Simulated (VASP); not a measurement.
# A VASP study of VO2 (PBEsol + U): structure first, properties next, part 5 of 14

Wanted: the relaxed cell of VO2 and its properties. The start is a cell from a database of measured crystal structures.

VASP 6.6.1, plane waves and PAW; the level of theory is named at each step.

So far, gap on the k-mesh (eV): step 2 (magnetic order: ferromagnetic) 1.48; step 3 (magnetic order: antiferromagnetic within the cell) 1.76.

The database entry behind the starting cell differs from later determinations by our own check (a about 0.6 % short), so it need not match the best structure at ambient conditions.

**6. Magnetic order: antiferromagnetic, q = (1/2, 1/2, 0)**

Level of this step: PBEsol, DFT+U (V d 5 eV), spin-polarised from an antiferromagnetic start; plane waves and PAW (V_sv, O) (VASP).

Next, a pattern with opposite moments, which needs a doubled cell; q is given in the reciprocal vectors of the primitive cell.

Input file INCAR:

```
SYSTEM = VO2
PREC = Accurate
ENCUT = 520
EDIFF = 1E-06
NELM = 100
ISMEAR = 0
SIGMA = 0.05
LREAL = .FALSE.
ALGO = Normal
GGA = PS
NBANDS = 68
ISPIN = 2
MAGMOM = 2 -2 2 -2 0 0 0 0 0 0 0 0
LDAU = .TRUE.
LDAUTYPE = 2
LDAUL = 2 -1
LDAUU = 5 0
LDAUJ = 0 0
LDAUPRINT = 1
LASPH = .TRUE.
LMAXMIX = 4
LORBIT = 11
LWAVE = .FALSE.
LCHARG = .FALSE.
KPAR = 8
ISIF = 2
```

Input file POSCAR:

```
VO2
1.0
    9.0600000000      0.0000000000      0.0000000000
    4.5300000000      4.5300000000      0.0000000000
    0.0000000000      0.0000000000      2.8690000000
V O
4 8
Direct
    0.0000000000      0.0000000000      0.0000000000
    0.5000000000      0.0000000000      0.0000000000
    0.0000000000      0.5000000000      0.5000000000
    0.5000000000      0.5000000000      0.5000000000
    0.0000000000      0.3050000000      0.0000000000
    0.5000000000      0.3050000000      0.0000000000
    0.6950000000      0.8050000000      0.5000000000
    0.1950000000      0.8050000000      0.5000000000
    0.0000000000      0.6950000000      0.0000000000
    0.5000000000      0.6950000000      0.0000000000
    0.3050000000      0.1950000000      0.5000000000
    0.8050000000      0.1950000000      0.5000000000
```

Input file KPOINTS:

```
Automatic mesh
0
Gamma
5 5 8
0 0 0
```

Potentials, in the order of the species: V_sv and O (PBE family, release 64).

On the command line:

```sh
mpirun -np 8 vasp_std
```

What it wrote:

```text
[... set-up lines as in an earlier step ...]
 entering main loop
       N       E                     dE             d eps       ncg     rms          rms(c)
DAV:   1     0.142647806078E+04    0.14265E+04   -0.55163E+04 12288   0.162E+03
DAV:   2     0.258652749516E+02   -0.14006E+04   -0.13112E+04 12768   0.521E+02
DAV:   3    -0.120079009569E+03   -0.14594E+03   -0.14277E+03 13320   0.175E+02
DAV:   4    -0.123680958121E+03   -0.36019E+01   -0.35616E+01 14752   0.272E+01
DAV:   5    -0.123732641589E+03   -0.51683E-01   -0.51580E-01 14172   0.335E+00    0.692E+01
DAV:   6    -0.928091737205E+02    0.30923E+02   -0.16283E+02 15728   0.826E+01    0.275E+01
DAV:   7    -0.931802903848E+02   -0.37112E+00   -0.52359E+01 14208   0.543E+01    0.289E+01
DAV:   8    -0.921702470493E+02    0.10100E+01   -0.61307E+00 13052   0.167E+01    0.108E+01
DAV:   9    -0.922440027010E+02   -0.73756E-01   -0.11482E+00 14048   0.830E+00    0.359E+00
DAV:  10    -0.924137407324E+02   -0.16974E+00   -0.22756E-01 12664   0.346E+00    0.243E+00
DAV:  11    -0.924530798978E+02   -0.39339E-01   -0.43999E-02 13060   0.155E+00    0.687E-01
DAV:  12    -0.924569483260E+02   -0.38684E-02   -0.11172E-02 13076   0.760E-01    0.398E-01
DAV:  13    -0.924571848574E+02   -0.23653E-03   -0.15482E-03 12620   0.343E-01    0.182E-01
DAV:  14    -0.924574344399E+02   -0.24958E-03   -0.40092E-04 12956   0.125E-01    0.800E-02
DAV:  15    -0.924575268370E+02   -0.92397E-04   -0.64698E-05 12784   0.499E-02    0.343E-02
DAV:  16    -0.924575411428E+02   -0.14306E-04   -0.24683E-05 12020   0.252E-02    0.189E-02
DAV:  17    -0.924575432069E+02   -0.20641E-05   -0.39578E-06 11220   0.137E-02    0.807E-03
DAV:  18    -0.924575435400E+02   -0.33312E-06   -0.13270E-06  6732   0.677E-03
   1 F= -.92457544E+02 E0= -.92457544E+02  d E =-.116300E-17  mag=     0.0000
```

Elapsed: 3 min, on 8 MPI ranks of AMD EPYC 7R43, shared host; peak memory 5 GiB; 23 min of CPU time.

OUTCAR, selected parts (step 6):

```text
   k-points           NKPTS =     45   k-points in BZ     NKDIM =     45   number of bands    NBANDS=     68

   ENCUT  =  520.0 eV  38.22 Ry    6.18 a.u.  16.85 11.91  5.33*2*pi/ulx,y,z

   NELECT =     100.0000    total number of electrons

atom =   1  type =  1  l = 2

 onsite density matrix

spin component  1

  0.5236 -0.0000  0.2554 -0.0000 -0.0000
 -0.0000  0.2365  0.0000 -0.0966 -0.0000
  0.2554  0.0000  0.7900 -0.0000  0.0000
 -0.0000 -0.0966 -0.0000  0.2365 -0.0000
 -0.0000 -0.0000  0.0000 -0.0000  0.1397

spin component  2

  0.2213  0.0000 -0.0996  0.0000  0.0000
  0.0000  0.2077  0.0000 -0.0987 -0.0000
 -0.0996  0.0000  0.1337 -0.0000  0.0000
  0.0000 -0.0987 -0.0000  0.2077 -0.0000
  0.0000 -0.0000  0.0000 -0.0000  0.1072

 occupancies and eigenvectors

  o =  0.0687  v =  0.0000  0.0000  0.0000  0.0000  0.0000 -0.5465 -0.0000 -0.8374  0.0000  0.0000      0.0000  0.0000  0.0000  0.0000  0.0000  0.0000  0.0000  0.0000  0.0000  0.0000
  o =  0.1072  v =  0.0000  0.0000  0.0000  0.0000  0.0000 -0.0000  0.0000 -0.0000  0.0000 -1.0000      0.0000  0.0000  0.0000  0.0000  0.0000  0.0000  0.0000  0.0000  0.0000  0.0000
  o =  0.1090  v =  0.0000  0.0000  0.0000  0.0000  0.0000  0.0000 -0.7071 -0.0000 -0.7071 -0.0000      0.0000  0.0000  0.0000  0.0000  0.0000  0.0000  0.0000  0.0000  0.0000  0.0000
  o =  0.1397  v =  0.0000  0.0000 -0.0000  0.0000 -1.0000  0.0000  0.0000  0.0000  0.0000  0.0000      0.0000  0.0000  0.0000  0.0000  0.0000  0.0000  0.0000  0.0000  0.0000  0.0000
  o =  0.1399  v =  0.0000 -0.7071 -0.0000 -0.7071 -0.0000  0.0000  0.0000  0.0000  0.0000  0.0000      0.0000  0.0000  0.0000  0.0000  0.0000  0.0000  0.0000  0.0000  0.0000  0.0000
  o =  0.2863  v =  0.0000  0.0000  0.0000  0.0000  0.0000 -0.8374 -0.0000  0.5465 -0.0000  0.0000      0.0000  0.0000  0.0000  0.0000  0.0000  0.0000  0.0000  0.0000  0.0000  0.0000
  o =  0.3064  v =  0.0000  0.0000  0.0000  0.0000  0.0000  0.0000 -0.7071  0.0000  0.7071 -0.0000      0.0000  0.0000  0.0000  0.0000  0.0000  0.0000  0.0000  0.0000  0.0000  0.0000
  o =  0.3331  v =  0.0000 -0.7071  0.0000  0.7071 -0.0000  0.0000  0.0000  0.0000  0.0000  0.0000      0.0000  0.0000  0.0000  0.0000  0.0000  0.0000  0.0000  0.0000  0.0000  0.0000
  o =  0.3687  v = -0.8551  0.0000  0.5184 -0.0000 -0.0000  0.0000  0.0000  0.0000  0.0000  0.0000      0.0000  0.0000  0.0000  0.0000  0.0000  0.0000  0.0000  0.0000  0.0000  0.0000
  o =  0.9449  v =  0.5184  0.0000  0.8551 -0.0000 -0.0000  0.0000  0.0000  0.0000  0.0000  0.0000      0.0000  0.0000  0.0000  0.0000  0.0000  0.0000  0.0000  0.0000  0.0000  0.0000

atom =   2  type =  1  l = 2

 onsite density matrix

spin component  1

  0.2213  0.0000 -0.0996  0.0000 -0.0000
  0.0000  0.2077 -0.0000 -0.0987  0.0000
 -0.0996 -0.0000  0.1337  0.0000  0.0000
  0.0000 -0.0987  0.0000  0.2077  0.0000
 -0.0000  0.0000  0.0000  0.0000  0.1072

spin component  2

  0.5236 -0.0000  0.2554 -0.0000  0.0000
 -0.0000  0.2365 -0.0000 -0.0966  0.0000
  0.2554 -0.0000  0.7900 -0.0000  0.0000
 -0.0000 -0.0966 -0.0000  0.2365 -0.0000
  0.0000  0.0000  0.0000 -0.0000  0.1397

 occupancies and eigenvectors

  o =  0.0687  v = -0.5465  0.0000 -0.8374  0.0000  0.0000  0.0000  0.0000  0.0000  0.0000  0.0000      0.0000  0.0000  0.0000  0.0000  0.0000  0.0000  0.0000  0.0000  0.0000  0.0000
  o =  0.1072  v = -0.0000 -0.0000 -0.0000  0.0000 -1.0000  0.0000  0.0000  0.0000  0.0000  0.0000      0.0000  0.0000  0.0000  0.0000  0.0000  0.0000  0.0000  0.0000  0.0000  0.0000
  o =  0.1090  v =  0.0000 -0.7071 -0.0000 -0.7071  0.0000  0.0000  0.0000  0.0000  0.0000  0.0000      0.0000  0.0000  0.0000  0.0000  0.0000  0.0000  0.0000  0.0000  0.0000  0.0000
  o =  0.1397  v =  0.0000  0.0000  0.0000  0.0000  0.0000  0.0000 -0.0000  0.0000 -0.0000 -1.0000      0.0000  0.0000  0.0000  0.0000  0.0000  0.0000  0.0000  0.0000  0.0000  0.0000
[...]
o =  0.1386  v =  0.0000  0.0000  0.0000  0.0000  0.0000  0.0000  0.7071  0.0000 -0.7071  0.0000      0.0000  0.0000  0.0000  0.0000  0.0000  0.0000  0.0000  0.0000  0.0000  0.0000
  o =  0.1400  v =  0.0000  0.0000  0.0000  0.0000  0.0000  0.0000 -0.0000  0.0000  0.0000  1.0000      0.0000  0.0000  0.0000  0.0000  0.0000  0.0000  0.0000  0.0000  0.0000  0.0000
  o =  0.3088  v = -0.0000 -0.7071 -0.0000 -0.7071  0.0000  0.0000  0.0000  0.0000  0.0000  0.0000      0.0000  0.0000  0.0000  0.0000  0.0000  0.0000  0.0000  0.0000  0.0000  0.0000
  o =  0.3091  v = -0.8384  0.0000 -0.5450  0.0000  0.0000  0.0000  0.0000  0.0000  0.0000  0.0000      0.0000  0.0000  0.0000  0.0000  0.0000  0.0000  0.0000  0.0000  0.0000  0.0000
  o =  0.3325  v =  0.0000  0.0000  0.0000  0.0000  0.0000  0.0000  0.7071 -0.0000  0.7071  0.0000      0.0000  0.0000  0.0000  0.0000  0.0000  0.0000  0.0000  0.0000  0.0000  0.0000
  o =  0.3430  v =  0.0000  0.0000  0.0000  0.0000  0.0000 -0.8564 -0.0000 -0.5163 -0.0000  0.0000      0.0000  0.0000  0.0000  0.0000  0.0000  0.0000  0.0000  0.0000  0.0000  0.0000
  o =  0.9413  v =  0.0000  0.0000  0.0000  0.0000  0.0000 -0.5163  0.0000  0.8564  0.0000 -0.0000      0.0000  0.0000  0.0000  0.0000  0.0000  0.0000  0.0000  0.0000  0.0000  0.0000

 E-fermi :   5.4071

 spin component 1
 k-point     1 :       0.0000    0.0000    0.0000
  band No.  band energies     occupation
    ...
     46       3.8358      1.00000
     47       4.3856      1.00000
     48       4.6143      1.00000
     49       4.6161      1.00000
     50       5.1054      1.00000
     51       7.1341      0.00000
     52       7.1975      0.00000
     53       7.4657      0.00000
     54       7.6442      0.00000
     55       7.8619      0.00000
    ...

 k-point     2 :       0.2000    0.0000    0.0000
  band No.  band energies     occupation
    ...
     46       4.0592      1.00000
     47       4.2590      1.00000
     48       4.4067      1.00000
     49       4.4608      1.00000
     50       5.0450      1.00000
     51       7.1339      0.00000
     52       7.3620      0.00000
     53       7.5948      0.00000
     54       7.9814      0.00000
     55       8.0153      0.00000
    ...

  Total        3.1648555      3.1648555     17.7215853      0.0194376      0.0000000      0.0000000
  in kB       43.0633209     43.0633209    241.1327532      0.2644817      0.0000000      0.0000000
  external PRESSURE =     109.0864650 kB  Pullay stress =       0.0000000 kB

 POSITION                                       TOTAL-FORCE (eV/Angst)
 -----------------------------------------------------------------------------------
      0.00000      0.00000      0.00000         0.000000      0.000000     -0.000000
      4.53000      0.00000      0.00000         0.000000      0.000000     -0.000000
      2.26500      2.26500      1.43450         0.000000      0.000000     -0.000000
      6.79500      2.26500      1.43450         0.000000      0.000000     -0.000000
      1.38165      1.38165      0.00000        -0.635580     -0.635580     -0.000000
      5.91165      1.38165      0.00000        -0.635580     -0.635580     -0.000000
      9.94335      3.64665      1.43450         0.679883     -0.679883     -0.000000
      5.41335      3.64665      1.43450         0.679883     -0.679883     -0.000000
      3.14835      3.14835      0.00000         0.635580      0.635580     -0.000000
      7.67835      3.14835      0.00000         0.635580      0.635580      0.000000
      3.64665      0.88335      1.43450        -0.679883      0.679883     -0.000000
      8.17665      0.88335      1.43450        -0.679883      0.679883     -0.000000
 -----------------------------------------------------------------------------------
    total drift:                                0.000000     -0.000000      0.000000

  FREE ENERGIE OF THE ION-ELECTRON SYSTEM (eV)
  ---------------------------------------------------
  free  energy   TOTEN  =       -92.4575435400 eV

  energy  without entropy=      -92.4575435400  energy(sigma->0) =      -92.45754354

 magnetization (x)
# of ion       s       p       d       tot
------------------------------------------
    1        0.015   0.016   1.046   1.077
    2       -0.015  -0.016  -1.046  -1.077
    3        0.009   0.008   0.986   1.003
    4       -0.009  -0.008  -0.986  -1.003
    5       -0.002  -0.032   0.000  -0.033
    6        0.002   0.032   0.000   0.033
    7        0.000  -0.003   0.000  -0.002
    8       -0.000   0.003   0.000   0.002
    9       -0.002  -0.032   0.000  -0.033
   10        0.002   0.032   0.000   0.033
   11        0.000  -0.003   0.000  -0.002
   12       -0.000   0.003   0.000   0.002
--------------------------------------------------
tot          0.000   0.000   0.000   0.000

[... 2 parts as in an earlier step ...]

[... 13 further parts left out ...]
```

Numbers from this step:

| Quantity | Value |
| --- | --- |
| irreducible k points | 45 |
| free energy (TOTEN) | -92.4575 eV |
| Fermi energy | 5.407 eV |
| pressure | 10.91 GPa |
| valence top at k | 0, 0.4, 0.25 |
| conduction bottom at k | 0, 0.4, 0.5 |
| least direct gap at k | 0.4, 0.4, 0.25 |
| gap on the k-mesh | 1.567 eV |
| least direct gap on the k-mesh | 1.997 eV |

Spin moment in the PAW sphere by atom:

```tsv
atom	spin moment in the PAW sphere (μB)
V1	1.08
V2	-1.08
V3	1.00
V4	-1.00
O5	-0.03
O6	0.03
O7	0.00
O8	0.00
O9	-0.03
O10	0.03
O11	0.00
O12	0.00
```

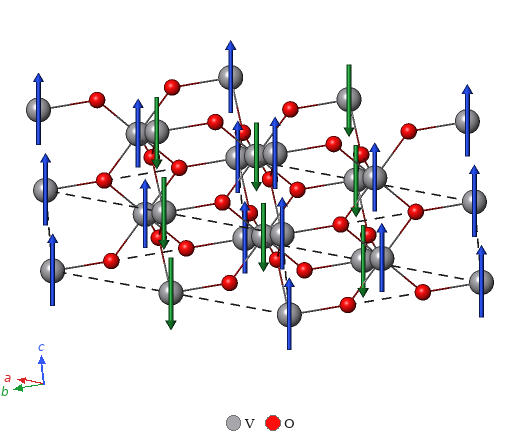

Spin moment in the PAW sphere as arrows, the longest 1.08 μB. Up and down stand for the sign. Arrows give size and sign along the axis of quantisation, drawn up and down the page. The two directions have two colours. 1×1×2 cells are drawn. Some periodic images of atoms are drawn too.

Force by atom:

```tsv
atom	x (eV/Å)	y (eV/Å)	z (eV/Å)	size
V1	0.000	0.000	0.000	0.000
V2	0.000	0.000	0.000	0.000
V3	0.000	0.000	0.000	0.000
V4	0.000	0.000	0.000	0.000
O5	-0.636	-0.636	0.000	0.899
O6	-0.636	-0.636	0.000	0.899
O7	0.680	-0.680	0.000	0.961
O8	0.680	-0.680	0.000	0.961
O9	0.636	0.636	0.000	0.899
O10	0.636	0.636	0.000	0.899
O11	-0.680	0.680	0.000	0.961
O12	-0.680	0.680	0.000	0.961
```

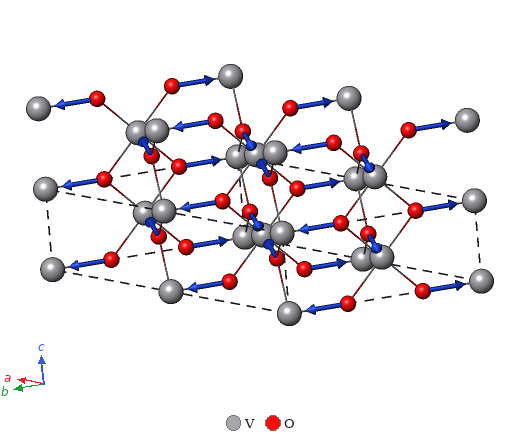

Force as arrows, the longest 0.961 eV/Å. 1×1×2 cells are drawn. Some periodic images of atoms are drawn too.

The energy lies +3.2 meV an atom from the first pattern. The run ends antiferromagnetic with a largest moment of 1.08 μB, and the mesh shows a gap of 1.57 eV.

**7. The orders side by side**

This step: collinear orders at PBEsol, DFT+U (V d 5 eV); plane waves and PAW (VASP 6.6.1).

Derived from the runs above.

Patterns, by row:

```tsv
start	atoms	energy less that of the first (meV/atom)	largest site moment (μB)	end state
ferromagnetic	6	0	1.07	ferromagnetic
antiferromagnetic within the cell	6	6.3	1.01	antiferromagnetic
antiferromagnetic, q = (0, 0, 1/2)	12	2.6	1	antiferromagnetic
antiferromagnetic, q = (1/2, 1/2, 1/2)	12	2.7	1	antiferromagnetic
antiferromagnetic, q = (1/2, 1/2, 0)	12	3.2	1.08	antiferromagnetic
```

The session goes on in the lowest magnetic state found: ferromagnetic. The next one lies 2.6 meV an atom higher. Differences this small don't decide the order on unrelaxed cells.

(Part 5 of 14 ends here.)

[Lines on the potential files, build, host, timing and source positions are cut from VASP's logs without a mark.]

[Logs are printed without paths, hosts, clocks, repeated set-up lines and the standing remarks that a program may print on its own settings, such as how far it seeks lower states.]

[Hosts, paths, dates, database ids (printed as entryN), source tags and the programs' standing remarks are cut or masked in the printed files.]

[A measured line is paired with the nearest computed mode of its activity, which favours agreement.]

[In band tables of VASP the shares of atoms and orbitals are scaled to a sum of 1 inside the atoms' spheres.]
